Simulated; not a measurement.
Na: single-point calculation

System: Na (Im-3m, 1 atom in the cell).
Method: DFT PBE, scalar-relativistic, plane waves, PAW, no spin polarisation.

The structure derives from an entry of the Crystallography Open Database.

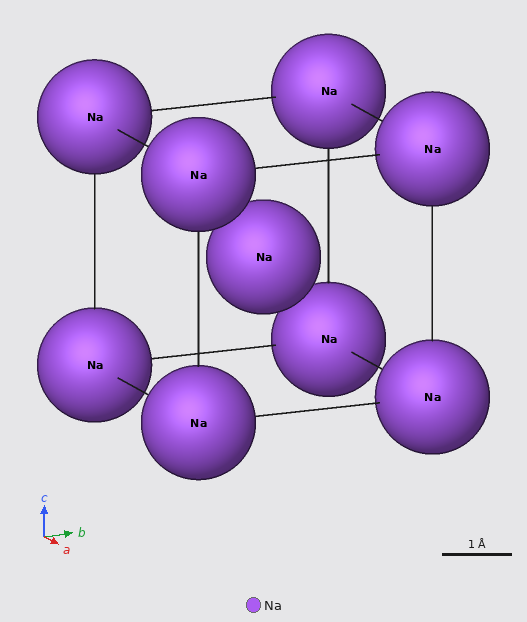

**Figure 1.** The input geometry (spheres-only view of the cell 2 times as large as that of the calculation, set on its symmetry axes, seen slightly off an axis).

**Input file**
```yaml
crystal:
  lattice:
    - [-1.8813151947, 1.8813151947, 1.8813151947]
    - [1.8813151947, -1.8813151947, 1.8813151947]
    - [1.8813151947, 1.8813151947, -1.8813151947]
  atoms:
    - { symbol: Na, position: [0.0, 0.0, 0.0] }
basis:
  ecutwfc: 420
  ecutrho_ratio: 4
kpoints:
  mp_grid: { grid: [16, 16, 16] }
hamiltonian:
  xc: pbe
scf:
  occupations: { method: gaussian, width: 0.05 }
output:
  forces: true
  stress: true
  eigenvalues: true
```

Run on 1 thread of Arm Neoverse V1, 112 GiB of memory available, shared host.

Launched with:
```bash
dft run input.yaml --threads 1 --pin off --max-ram 2560MiB --backend cpu --events-out ev --progress --plain --runs-dir out
```

**The program's output**
```
Engine: dft, aarch64-unknown-linux-gnu
Pseudopotentials: kind: paw
Pseudopotential: Na, paw, valence charge 9, recommended cutoff 420 eV (normal), Na.paw
Functional definition: PBE
  parameter kappa = 0.804
  parameter beta = 0.06672455060314922
  exchange = pbe_x(kappa = kappa, mu = beta*pi^2/3)
  correlation = pbe_c(beta = beta)
Crystal: 1 atoms, lattice volume = 26.635 Å³
Basis set: ecut = 420 eV, 531 PW (Γ), exchange–correlation on 48×48×48 points (8 copies of the dense FFT grid, shifted against one another)
Bands: 9, of which v1, the nominal top of the filled ones, is band 5 counted from 1 (4 counted from 0)
Symmetry: 48 space group operations
Space group: Im-3m (ITA 229), of the structure as read, at distance tolerance 3.0e-5 Å
k-points: 145 of 4096
Non-local potential: Na, projectors of the file, l = 0: 3, l = 1: 2, l = 2: 1
PAW form: soft (Blöchl's): semilocal exchange-correlation on the pseudo side does not see the compensation charge
PAW one-centre angular grid: Na, 110 points (default); XC on 64 Gauss nodes
Initial density: superposition of atomic densities (neutral atoms: chi_scale 0, normalization atom), corrected by the library's trained network
Initial wavefunctions: pseudopotential atomic-orbital guess
Functional: x = pbe(κ = 0.804, μ = 0.2195149727645171), c = pbe(β = 0.06672455060314922)
SCF iter   1: F=—  HF=-1486.301068 eV  |F-HF|=—  |Δ(HF+E_count)|=         —  Δρ=5.23e-4  dr2=3.28e-5  ethr=1.77e-3  ⟨swp⟩=5.2  Hψ=8731  notcnv=0
preconditioner: auto → none  [insulator: Δε(μ)=0.072 eV  Ē_g=9.627 eV  σ=0.050 eV  W_gap=0.54  n_scr=0 (ndim 8)  ℏωp=7.2 eV  f_vac=0.000  D(μ)=0.62/eV (n_scr^D=0)  ε∞_Penn≈1.6]
SCF iter   2: F=—  HF=-1486.300984 eV  |F-HF|=—  |Δ(HF+E_count)|=   8.36e-5  Δρ=1.90e-4  dr2=2.49e-6  ethr=3.64e-7  ⟨swp⟩=2.2  Hψ=3198  notcnv=0
SCF iter   3: F=—  HF=-1486.300994 eV  |F-HF|=—  |Δ(HF+E_count)|=   9.40e-6  Δρ=6.60e-5  dr2=4.60e-7  ethr=2.77e-8  ⟨swp⟩=2.0  Hψ=1743  notcnv=0
iter 4 did not close the SCF: its close was put off for the readings that it lacked (scf_convergence_deferred on its scf_iter line)
SCF iter   4: F=-1486.300995 eV  HF=-1486.300995 eV  |F-HF|=1.42e-8  |Δ(HF+E_count)|=   1.29e-6  Δρ=1.06e-5  dr2=1.08e-8  ethr=5.11e-9  ⟨swp⟩=2.5  Hψ=1890  notcnv=0
iter 5 did not close the SCF: its close was put off for the readings that it lacked (scf_convergence_deferred on its scf_iter line)
SCF iter   5: F=-1486.300995 eV  HF=-1486.300995 eV  |F-HF|=1.48e-10  |Δ(HF+E_count)|=   7.02e-9  Δρ=2.32e-6  dr2=6.16e-10  ethr=1.20e-10  ⟨swp⟩=2.2  Hψ=1917  notcnv=0
SCF iter   6: F=-1486.300995 eV  HF=-1486.300995 eV  |F-HF|=0.00e0  |Δ(HF+E_count)|=  6.05e-11  Δρ=4.74e-8  dr2=1.14e-13  ethr=6.84e-12  ⟨swp⟩=2.0  Hψ=4555  notcnv=0
SCF 1 converged in 6 iterations: F = -1486.300995 eV  dr2 = 1.14e-13
  greatest PAW one-centre occupation: 0.999 electrons in one spin orbital (limit 2), on the Na atom at site 0 (counted from 0), in its partial waves of l = 0
SCF converged after 6 iterations
Free energy (F): -1486.300995 eV
Harris-Foulkes:  -1486.300995 eV  (|F-HF|=0.00e0)
Internal energy: -1486.300223 eV  (E = F + TS)
E sigma→0 (E₀):  -1486.300609 eV
Entropy (-TS):   -0.000772 eV (-0.772 meV/atom)
Fermi energy:    3.443512 eV
--- Per-component energies (eV) ---
  E_band       = -225.008031
  E_kinetic    = 121.072276
  E_local      = -1341.671706  (includes V_loc(G=0)·N_el)
  E_nonlocal   = 115.419999
  E_hartree    = 484.978507
  E_xc         = -38.901357
  E_vxc        = -50.006412  (∫ρ·V_xc dr)
  E_paw        = -263.138075  (= ΣΔE_a)
  E_vpaw       = -39.779179  (= ΣTr[D̂ρ^β])
  E_aug_tail   = -0.000027  (compensation charges beyond the density's cutoff)
  E_ewald      = -564.059840
  E_smearing   = -0.000772  (= −TS)
  E_closure    = -0.000000  (closes the sum)
  Σ components = -1486.300995   (vs F -1486.300995, Δ=0.00e0)
--- Forces (eV/Å), atoms counted from 1 ---
  atom   1  Na     0.00000000    -0.00000000     0.00000000
  max |Σ_I F_I| component: 3.03e-32 eV/Å
--- Stress (GPa, compression-positive) ---
        4.669425       0.000000       0.000000
        0.000000       4.669425      -0.000000
       -0.000000       0.000000       4.669425
  P = ⅓ Tr σ = 4.6694 GPa (46.694 kbar)
--- Band table (eV; the first three rows and the last of 145) ---
  k-point 0: bands = ["-49.4218", "-21.2968", "-21.2968", "-21.2968", "-0.6018", "17.4759", "17.4759", "17.4759", "18.6971"]
  k-point 1: bands = ["-49.4215", "-21.3011", "-21.2981", "-21.2968", "-0.5148", "16.3810", "16.8888", "17.2870", "18.0370"]
  k-point 2: bands = ["-49.4205", "-21.3132", "-21.3019", "-21.2969", "-0.2549", "14.4388", "15.9583", "16.8608", "17.2000"]
  k-point 144: bands = ["-49.4054", "-21.3725", "-21.3725", "-21.3725", "8.4829", "8.4829", "9.6184", "9.6184", "9.6184"]
```

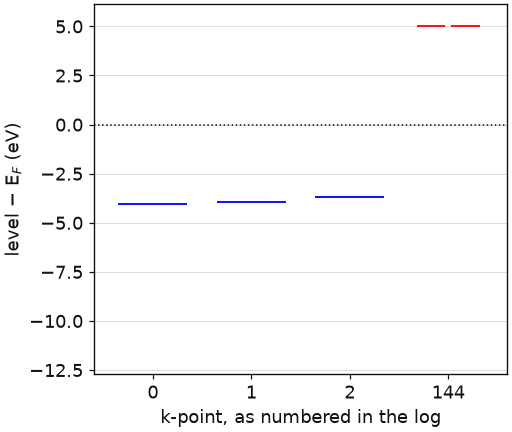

**Figure 2.** Kohn–Sham levels near the Fermi level (dotted) at the few k-points that the log prints; levels within 0.02 eV of each other stand side by side. The system is metallic on the full mesh.

**Summary**

```csv
quantity,value
outcome,converged
space group (tolerance 0.01 Å),Im-3m (229)
electrons treated,9
free energy,−1486.3010 eV
Fermi energy,3.444 eV
gap on the k-point mesh,none (metallic)
pressure,4.67 GPa
largest force (length of the vector),under 0.001 eV/Å
wall time,2.2 s
peak memory,0.28 GiB
```
